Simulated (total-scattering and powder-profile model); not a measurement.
# How small crystallites broaden the lines of SrPb₃

SrPb₃, cubic, space group Pm3̄m (No. 221), a = 5.005 Å (computed by DFT). The lines were simulated for Cu Kα₁ and Kα₂ radiation with everything equal but the crystallites: large ones, ones of 30 nm and 8 nm, and ones with a microstrain of 0.2 %. The left panel shows the shape that the simulation gives one line, without its neighbours; the right one shows the widths of all lines. All widths are those of the Kα₁ line alone; the Kα₂ line beside it widens the peak that is measured.

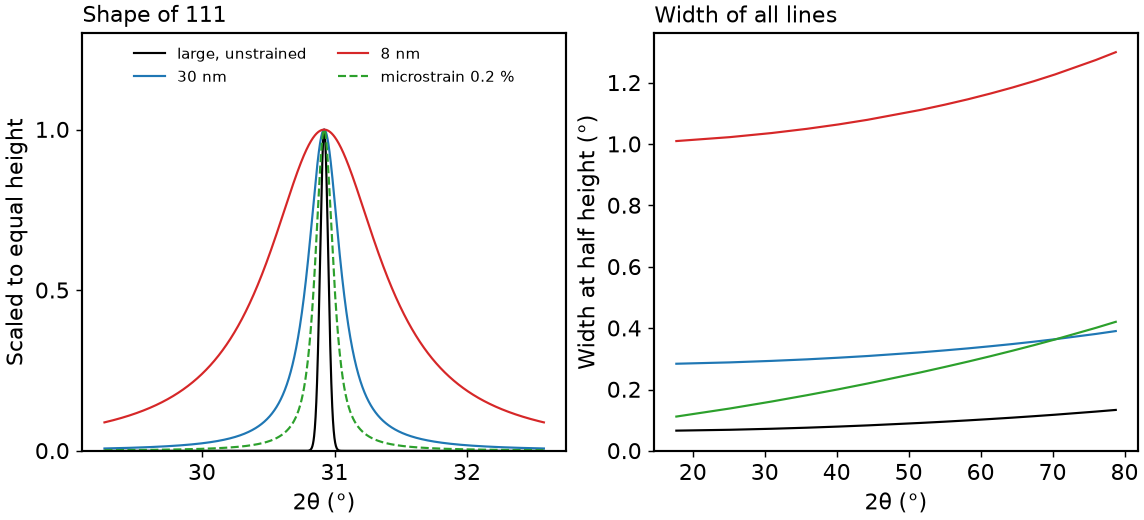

(111) at 30.9° is 0.072° wide for large, unstrained crystallites, which is the instrument's share, and 1.036° for crystallites of 8 nm. Scherrer's formula D = 0.9λ/(β cos θ), with the difference of 0.964° as β, gives 8.5 nm, close to the 8 nm put in. Microstrain, a spread of the lattice constants, broadens lines by 4ε tan θ and so acts most at high angles (0.112° to 0.421° wide over this range at 0.2 %), while the size broadens them by 1/cos θ, nearly evenly at low angles. That difference tells the two apart. The structure is taken as given: this run doesn't tell whether it is the form that the compound takes at room conditions.
